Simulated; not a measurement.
# Cost against accuracy in the optics of TeMoS (model structure)

How far do the settings move the optical read-outs of TeMoS (model structure)? The structure is a model built here, which may or may not match a known phase.

Calculated with an electronic-structure code; DFT, PBE, plane-wave PAW, default files, scalar-relativistic, independent-particle optical response without local fields.

## (1) The structure

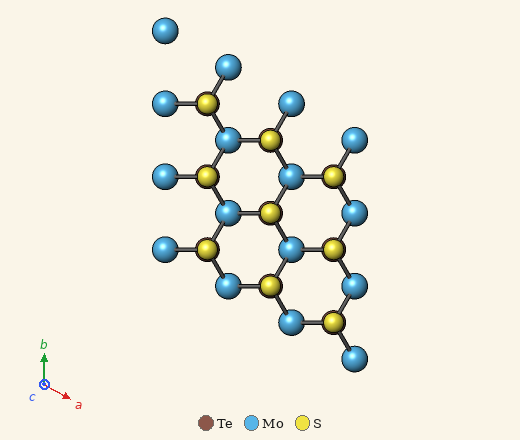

The starting structure, seen from above (tellurium brown, molybdenum blue, sulfur yellow). 3×3×1 cells are drawn. Bonds to atoms that aren't drawn are left out. Some periodic images of atoms are drawn too.

The cell holds 3 atoms: 1 Te, 1 Mo and 1 S. Its edges and angles: a = 3.392 Å, b = 3.392 Å, c = 30.487 Å, α = 90.0°, β = 90.0°, γ = 120.0°. All Se replaced by Te in a single layer of MoSeS. Vacuum lies along c. The height across the vacuum is the one that the program set for its solve, not the one typed.

## (2) Relaxation

The structure was built or cut out here, so it is relaxed before any spectrum is computed.

This step: DFT, PBE, plane-wave PAW, default files, scalar-relativistic, relaxation.

Input file input.yaml:

```yaml
crystal:
  lattice:
    - [3.39153674, 0.0, 0.0]
    - [-1.69576837, 2.93715698, 0.0]
    - [0.0, 0.0, 19.20653151]
  atoms:
    - { symbol: Te, position: [0.66666667, 0.33333333, 0.41295691] }
    - { symbol: Mo, position: [0.0, 0.0, 0.50465581] }
    - { symbol: S, position: [0.66666667, 0.33333333, 0.58704309] }
  periodic: [true, true, false]
kpoints:
  mp_grid: { grid: [9, 9, 1] }
scf:
  occupations: { method: fermi_dirac, width: 0.05 }
hamiltonian:
  xc: pbe
  pseudopotentials: { kind: paw }
output:
  forces: true
  stress: true
relax:
  f_tol: 0.02
  max_steps: 50
  cell: {}
```

The run is started by

```console
$ dft run input.yaml --threads 4 --pin off --max-ram 8192MiB --backend cpu --events-out ev --progress --plain --runs-dir out
```

Numbers of over 12 decimals in the logs are rounded to 6 here.

The program printed:

```text
[...]
F+E_penalty+E_count = -12839.56966986 eV   max|allowed force component| = 4.619e-4 eV/Å   (the final SCF, on the basis selected at the relaxed cell)
  cell:  # Å, volume = 299.3498 Å³
    - [3.367174, -9.016046817541278e-19, 0]
    - [-1.683587, 2.916058, 0]
    - [0, 0, 30.487183]
  atoms:
    - { symbol: Te, position: [0.666667, 0.333333, 0.258247] }
    - { symbol: Mo, position: [5.2103951021365715e-17, 2.4671622953265834e-17, 0.320693] }
    - { symbol: S, position: [0.666667, 0.333333, 0.368974] }
[key lines of the parts left out:]
SCF converged after 7 iterations
Free energy (F): -12839.569670 eV
Fermi energy:    -4.617436 eV
P = ½ c Tr σ = -0.0013 N/m
```

The job ended after 8.3 s (4 threads of Intel Xeon 6975P-C (Granite Rapids), shared host; peak memory 0.66 GiB; 29 s of CPU time).

With the open boundary the program solves in a cell lengthened to 30.5 Å along the normal; volumes below are of that cell.

The steps of the relaxation:

```csv
step,energy less that of the first step (eV),largest force component (eV/Å),volume (Å³)
1,0.0000,3.0417,303.70
2,0.0729,2.2557,301.87
3,-0.1860,0.2690,303.42
4,-0.1915,0.0819,299.04
5,-0.1918,0.0263,299.31
6,-0.1919,0.0005,299.35
7*,-0.1917,0.0005,299.35
```

Relaxation steps marked * repeat the geometry before them on a plane-wave basis chosen anew for their cell, so energy and pressure can jump there. Relaxation step 2 was tried and not accepted.

The run keeps the 6 symmetry operations that it works with, so distortions that break them were not tested.

```csv
cell as run,before,after,change
a (Å),3.392,3.367,-0.7 %
b (Å),3.392,3.367,-0.7 %
```

The atoms that moved most (Å, along periodic axes as changes of fractional coordinates times the final cell, across vacuum about the mean position):

```csv
atom,dx,dy,dz,length
Mo2,0.000,0.000,0.084,0.084
Te1,0.000,0.000,-0.058,0.058
S3,0.000,0.000,-0.026,0.026
```

Final coordinates:

```xyz
3
Lattice="3.3672 0.0000 0.0000 -1.6836 2.9161 0.0000 0.0000 0.0000 30.4872" Properties=species:S:1:pos:R:3
Te    1.6836    0.9720    7.8732
Mo    0.0000    0.0000    9.7770
S     1.6836    0.9720   11.2490
```

The relaxation ends with a largest force component of 4.6e-4 eV/Å.

## (3) Spectrum

With the density converged, the vertical transitions are summed over the zone.

This step: DFT, PBE, plane-wave PAW, default files, scalar-relativistic, independent-particle optical response without local fields.

Input file input.yaml:

```yaml
crystal:
  lattice:
    - [3.367173944, 0.0, 0.0]
    - [-1.683586972, 2.9160581745, 0.0]
    - [0.0, 0.0, 30.4871834033]
  atoms:
    - { symbol: Te, position: [0.6666666667, 0.3333333333, 0.258246725] }
    - { symbol: Mo, position: [0.0, 0.0, 0.3206928729] }
    - { symbol: S, position: [0.6666666667, 0.3333333333, 0.3689741153] }
  periodic: [true, true, false]
kpoints:
  mp_grid: { grid: [9, 9, 1] }
scf:
  occupations: { method: fixed }
hamiltonian:
  xc: pbe
  pseudopotentials: { kind: paw }
output:
  optics:
    e_range: [0, 15]
    de: 0.05
    sigma: 0.05
    nscf_kmesh: { grid: [18, 18, 1] }
    bands: { spectra_wanted_up_to: 15 }
```

The program printed:

```text
[...]
Crystal: 3 atoms, lattice volume = 299.350 Å³
Basis set: ecut = 420 eV, 5897 PW (Γ)
Bands: 22, of which v1, the nominal top of the filled ones, is band 18 counted from 1 (17 counted from 0)
[...]
k-points: 12 of 81 (time reversal used)
[...]
SCF 1 converged in 11 iterations: F = -12839.569688 eV  dr2 = 4.82e-12
[...]
SCF converged after 11 iterations
Free energy (F): -12839.569688 eV
[...]
Fermi energy:    -5.112418 eV
[...]
(head of the table of spectra)
# eps_inf(xx yy zz) = 5.001408 5.001408 2.869971
# eps_inf_bands = all
# eps_inf_summed_bands(xx yy zz) = 4.982404 4.982404 2.852291
# eps_inf_completed(xx yy zz) = 5.001408 5.001408 2.869971
# k_sum = mesh_cells
# eps2_relative_error = 0.0014
# eps_inf_relative_error = 0.0038
# f_sum_n_eff(xx yy zz) = 23.730062 23.730062 23.959586 of n_electrons = 36.000000
# f_sum_n_eff_momentum_only(xx yy zz) = 20.168293 20.168293 20.320101
# n_bands = 74
# n_bands_set_by = photon_energy
# valid_up_to_ev = 21.731306
# evaluated_top_ev = 84.850000
# all_electron_strengths = true
# band_completion = completed
# lanczos_steps = 7
# wanted_up_to_ev = 15.000000
# change_inside_cells = 0.0004 (estimated)
```

Wall time 30 s (4 threads); peak memory 1.4 GiB.

Numbers from this step:

- static polarisability along x: 9.708 Å
- onset (0.5 % absorbance, or the direct gap if higher): 1.402 eV
- strongest absorbance peak: 3.454 eV
- peak absorbance: 26.07 %
- least direct gap on the mesh: 1.402 eV
- bands summed: 74
- spectra valid up to: 21.73 eV
- program's estimate of the k-sum error in Im epsilon: 0.14 %
- electrons in the f-sum: 23.73

The absorbance of the free sheet, E ∥ x or y has structure finer than the step of the table below, so its rows give means over 1 eV, whole bins alone (the curve runs from 0 to 15 eV). Peaks (eV: height): 1.9: 16.9, 2.7: 23.8, 3.1: 24.5, 3.5: 26.1, 4.2: 20.0, 5.3: 18.8, 8.8: 14.8.

Table of absorbance of the free sheet, E ∥ x or y by photon energy; means over each step:

```
photon energy (eV)  absorbance of the free sheet, E ∥ x or y (%)
                 1                                         0.578
                 2                                          10.6
                 3                                          20.4
                 4                                          15.6
                 5                                          14.5
                 6                                          10.8
                 7                                          7.91
                 8                                          8.70
                 9                                          13.0
                10                                          11.8
                11                                          10.7
                12                                          9.50
                13                                          7.93
                14                                          7.04
```

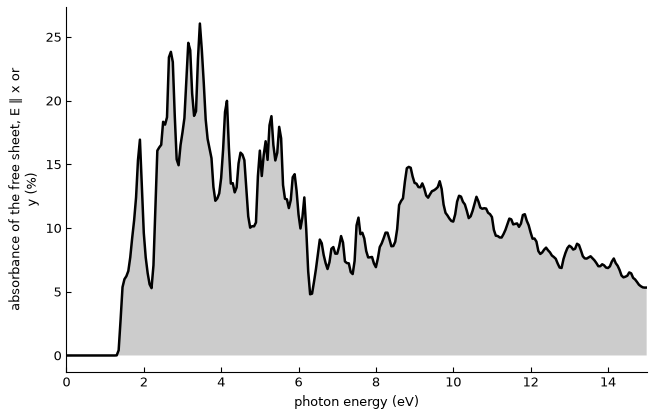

Absorbance of the free sheet, E ∥ x or y against photon energy.

## (4) Spin-orbit coupling

Does spin-orbit coupling matter here? It needs spinor wave functions, so it costs several times more.

This step: DFT, PBE, plane-wave PAW, default files, with spin-orbit coupling, independent-particle optical response without local fields.

Changes to input.yaml since step 3:

```diff
@@ -16,3 +16,6 @@
   xc: pbe
-  pseudopotentials: { kind: paw }
+  pseudopotentials: { kind: paw_fr }
+magnetization:
+  noncollinear: true
+  spin_orbit: true
 output:
```

The program printed:

```text
[...]
Crystal: 3 atoms, lattice volume = 299.350 Å³
Basis set: ecut = 420 eV, 5897 PW (Γ)
Bands: 44, of which v1, the nominal top of the filled ones, is band 36 counted from 1 (35 counted from 0)
[...]
k-points: 12 of 81 (time reversal used)
[...]
SCF 1 converged in 18 iterations: F = -12843.452374 eV  dr2 = 3.03e-12
[...]
SCF converged after 18 iterations
Magnetization: |M| = 0.0000 μB,  M = (+0.0000, +0.0000, +0.0000) μB
[...]
Free energy (F): -12843.452374 eV
[...]
Fermi energy:    -5.101994 eV
[...]
(head of the table of spectra)
# eps_inf(xx yy zz) = 5.021867 5.021867 2.868891
# eps_inf_bands = all
# eps_inf_summed_bands(xx yy zz) = 5.002553 5.002553 2.850892
# eps_inf_completed(xx yy zz) = 5.021867 5.021867 2.868891
# k_sum = mesh_cells
# eps2_relative_error = 0.0010
# eps_inf_relative_error = 0.0038
# f_sum_n_eff(xx yy zz) = 23.619347 23.619347 23.848686 of n_electrons = 36.000000
# f_sum_n_eff_momentum_only(xx yy zz) = 20.128851 20.128851 20.280527
# n_bands = 146
# n_bands_set_by = photon_energy
# valid_up_to_ev = 21.559387
# evaluated_top_ev = 84.700000
# all_electron_strengths = true
# band_completion = completed
# lanczos_steps = 7
# wanted_up_to_ev = 15.000000
# change_inside_cells = 0.0004 (estimated)
```

It took 3.7 min on 4 threads; peak memory 3.3 GiB.

This step gave:

```
static polarisability along x                         : 9.757 Å
onset (0.5 % absorbance, or the direct gap if higher) : 1.290 eV
strongest absorbance peak                             : 2.651 eV
peak absorbance                                       : 24.21 %
least direct gap on the mesh                          : 1.290 eV
bands summed                                          : 146
spectra valid up to                                   : 21.56 eV
program's estimate of the k-sum error in Im epsilon   : 0.1 %
electrons in the f-sum                                : 23.62
```

The absorbance of the free sheet has structure finer than the step of the table below, so its rows give means over 1 eV, whole bins alone (the curve runs from 0 to 15 eV). Peaks (eV: height): base run 1.9: 16.9, 2.7: 23.8, 3.1: 24.5, 3.5: 26.1, 4.2: 20.0, 5.3: 18.8, 8.8: 14.8; spin-orbit coupling 1.9: 14.1, 2.6: 24.2, 3.4: 23.4, 4.2: 18.1, 5.5: 17.4, 7.5: 10.6, 8.9: 14.9.

The runs together. The absorbance of the free sheet by photon energy; means over each step:

```
photon energy (eV)  base run (%)  spin-orbit coupling (%)
                 1         0.578                    0.669
                 2          10.6                     10.8
                 3          20.4                     20.1
                 4          15.6                     15.5
                 5          14.5                     14.4
                 6          10.8                     10.9
                 7          7.91                     8.12
                 8          8.70                     8.59
                 9          13.0                     12.9
                10          11.8                     11.8
                11          10.7                     10.8
                12          9.50                     9.50
                13          7.93                     7.97
                14          7.04                     7.10
```

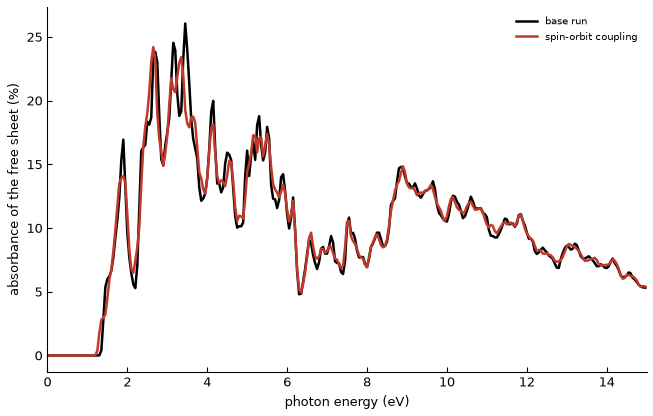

Absorbance of the free sheet against photon energy.

The static polarisability goes from 9.71 to 9.76 Å, the least direct gap goes from 1.40 to 1.29 eV, the onset goes from 1.40 to 1.29 eV and the strongest peak, at 3.45 eV before, now lies at 2.65 eV (another peak of like height takes the lead), at 7.4 times the base run's time.

## (5) Uniaxial strain, x +4.0 %

Deforming the cell changes overlaps and with them gaps and oscillator strengths.

This step: DFT, PBE, plane-wave PAW, default files, scalar-relativistic, independent-particle optical response without local fields.

Input file input.yaml:

```yaml
crystal:
  lattice:
    - [3.5018609018, 0.0, 0.0]
    - [-1.7509304509, 2.9160581745, 0.0]
    - [0.0, 0.0, 30.4871834033]
  atoms:
    - { symbol: Te, position: [0.6666666667, 0.3333333333, 0.258246725] }
    - { symbol: Mo, position: [0.0, 0.0, 0.3206928729] }
    - { symbol: S, position: [0.6666666667, 0.3333333333, 0.3689741153] }
  periodic: [true, true, false]
kpoints:
  mp_grid: { grid: [9, 9, 1] }
scf:
  occupations: { method: fixed }
hamiltonian:
  xc: pbe
  pseudopotentials: { kind: paw }
output:
  optics:
    e_range: [0, 15]
    de: 0.05
    sigma: 0.05
    nscf_kmesh: { grid: [16, 16, 1] }
    bands: { spectra_wanted_up_to: 15 }
```

The program printed:

```text
[...]
Crystal: 3 atoms, lattice volume = 311.324 Å³
Basis set: ecut = 420 eV, 6077 PW (Γ)
Bands: 22, of which v1, the nominal top of the filled ones, is band 18 counted from 1 (17 counted from 0)
[...]
k-points: 25 of 81 (time reversal used)
[...]
SCF 1 converged in 14 iterations: F = -12839.513495 eV  dr2 = 3.32e-13
[...]
SCF converged after 14 iterations
Free energy (F): -12839.513495 eV
[...]
Fermi energy:    -5.067771 eV
[...]
(head of the table of spectra)
# eps_inf(xx yy zz) = 5.227825 5.074821 2.849370
# eps_inf_bands = all
# eps_inf_summed_bands(xx yy zz) = 5.209257 5.056334 2.832083
# eps_inf_completed(xx yy zz) = 5.227825 5.074821 2.849370
# k_sum = mesh_cells
# eps2_relative_error = 0.0016
# eps_inf_relative_error = 0.0038
# f_sum_n_eff(xx yy zz) = 23.708493 23.696360 23.893670 of n_electrons = 36.000000
# f_sum_n_eff_momentum_only(xx yy zz) = 20.129327 20.143748 20.276433
# n_bands = 76
# n_bands_set_by = photon_energy
# valid_up_to_ev = 21.833422
# evaluated_top_ev = 84.700000
# all_electron_strengths = true
# band_completion = completed
# lanczos_steps = 7
# wanted_up_to_ev = 15.000000
# change_inside_cells = 0.0005 (estimated)
```

Run time: 57 s. Hardware: 4 threads; peak memory 2 GiB; 3.7 min of CPU time.

Read-outs, printed or worked out from the files:

| Quantity | Value |
| --- | --- |
| static polarisability along x | 10.26 Å |
| onset (0.5 % absorbance, or the direct gap if higher) | 1.263 eV |
| strongest absorbance peak | 2.297 eV |
| peak absorbance | 26.60 % |
| least direct gap on the mesh | 1.263 eV |
| bands summed | 76 |
| spectra valid up to | 21.83 eV |
| program's estimate of the k-sum error in Im epsilon | 0.16 % |
| electrons in the f-sum | 23.71 |

The atoms keep their fractional positions in the strained cell; they aren't relaxed.

The static polarisability goes from 9.71 to 10.3 Å, the least direct gap goes from 1.40 to 1.26 eV, the onset goes from 1.40 to 1.26 eV and the strongest peak, at 3.45 eV before, now lies at 2.30 eV, at 1.9 times the base run's time.

## (6) Another setting tried

In this try the input is made faulty on purpose, to show what that does.

Changes to input.yaml since step 5:

```diff
@@ -2,4 +2,4 @@
   lattice:
-    - [3.5018609018, 0.0, 0.0]
-    - [-1.7509304509, 2.9160581745, 0.0]
+    - [3.367173944, 0.0, 0.0]
+    - [-1.683586972, 2.9160581745, 0.0]
     - [0.0, 0.0, 30.4871834033]
@@ -14,2 +14,3 @@
   occupations: { method: fixed }
+  max_iter: 60
 hamiltonian:
@@ -22,3 +23,4 @@
     sigma: 0.05
-    nscf_kmesh: { grid: [16, 16, 1] }
+    nscf_kmesh: { grid: [1, 1, 1] }
     bands: { spectra_wanted_up_to: 15 }
+    kdotp_interpolation: "off"
```

The program printed:

```text
[...]
Crystal: 3 atoms, lattice volume = 299.350 Å³
Basis set: ecut = 420 eV, 5897 PW (Γ)
Bands: 22, of which v1, the nominal top of the filled ones, is band 18 counted from 1 (17 counted from 0)
Symmetry: 6 space group operations
[...]
k-points: 12 of 81 (time reversal used)
[...]
SCF iter   1: F=—  HF=-12839.563524 eV  |F-HF|=—  |Δ(HF+E_count)|=         —  Δρ=2.59e-3  dr2=2.50e-2  ethr=1.77e-3  ⟨swp⟩=8.0  Hψ=1506  notcnv=0  defer=22
[...]
SCF iter  11: F=-12839.569688 eV  HF=-12839.569688 eV  |F-HF|=2.18e-11  |Δ(HF+E_count)|=  1.82e-11  Δρ=3.40e-8  dr2=4.82e-12  ethr=1.00e-12  ⟨swp⟩=11.0  Hψ=1791  notcnv=0
SCF 1 converged in 11 iterations: F = -12839.569688 eV  dr2 = 4.82e-12
[...]
NSCF: frozen V_eff on 1 k-points
WARN: output.optics: on 2 of the rows wanted, those up to 15.000 eV, the energy-loss function is not bounded in the bands left out, and is left empty along some axis. In full: what the bands over the 74 summed would add to eps1, eps2 and the energy-loss function is held between a lower and an upper bound (18 Lanczos steps). eps1, eps2 and their loss function (loss_summed_bands) are given on every row as the summed ba [...]
SCF converged after 11 iterations
Free energy (F): -12839.569688 eV
[...]
Internal energy: -12839.569688 eV  (E = F + TS)
E sigma→0 (E₀):  -12839.569688 eV
Fermi energy:    -5.112418 eV
[...]
--- Band table (eV; the first three rows and the last of 12) ---
  k-point 0: bands = [... 14 lower, -7.6490, -6.1724, -6.1724, -5.1124, -2.6683, -2.6683, -1.6364, -1.6364]
  k-point 1: bands = [... 14 lower, -7.5298, -6.4113, -6.3070, -5.1929, -2.8786, -2.6041, -2.5693, -1.8290]
  k-point 2: bands = [... 14 lower, -7.8118, -6.8853, -6.3860, -5.6424, -3.6996, -2.9351, -2.6837, -1.7610]
  k-point 11: bands = [... 14 lower, -8.5993, -8.2784, -7.2281, -5.5126, -4.1105, -3.0361, -2.3802, -1.0900]
```

It took 2.9 s on 4 threads; peak memory 0.61 GiB; 9.3 s of CPU time.

In the SCF lines HF is the Harris–Foulkes energy and dr2 the Hartree energy of the density residual, in eV; the loop may stop once dr2 is under the threshold and the program's other checks hold. Hψ counts applications of the Hamiltonian.

The run finished. A setting was moved off its sound value on purpose, so it serves as a test and not as the result.

The fault put into the input: one k-point with the interpolation off (output.optics.kdotp_interpolation = "off" and output.optics.nscf_kmesh.grid = [1, 1, 1]).

The cure is to go back to the base run's input.

The static polarisability goes from 9.71 to 8.33 Å and the least direct gap goes from 1.40 to 2.44 eV, in 9.6 % of the base run's time.

The runs together. Absorbance of the free sheet against photon energy; read off at these points:

| photon energy (eV) | sound run (%) | this run (%) |
| --- | --- | --- |
| 1.0 | 0 | 0 |
| 2.0 | 9.61 | 0 |
| 2.4 | 16.3 | 32.5 |
| 2.7 | 23.8 | 0 |
| 3.0 | 17.5 | 0 |
| 3.2 | 24.0 | 0 |
| 3.4 | 23.3 | 6.70 |
| 4.0 | 13.9 | 0 |
| 4.2 | 16.3 | 0 |
| 5.0 | 16.1 | 10.7 |
| 5.3 | 18.8 | 8.41 |
| 6.0 | 11.1 | 13.8 |
| 7.0 | 7.99 | 0.00939 |
| 8.0 | 6.93 | 0.414 |
| 9.0 | 13.5 | 25.7 |
| 9.3 | 12.6 | 48.3 |
| 10.0 | 10.5 | 4.8e-4 |
| 11.0 | 10.9 | 1.39 |
| 12.0 | 9.66 | - |
| 13.0 | 8.62 | - |
| 14.0 | 6.87 | - |
| 15.0 | 5.33 | - |

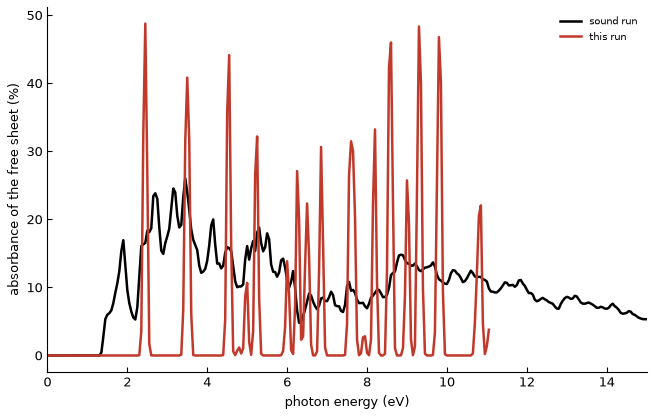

Absorbance of the free sheet, plotted against photon energy.

(Part 1 of 2 ends here.)

[Logs are printed without paths, hosts, clocks, repeated set-up lines and the standing remarks that a program may print on its own settings, such as how far it seeks lower states.]

[Hosts, paths, dates, database ids (printed as entryN), source tags and the programs' standing remarks are cut or masked in the printed files.]
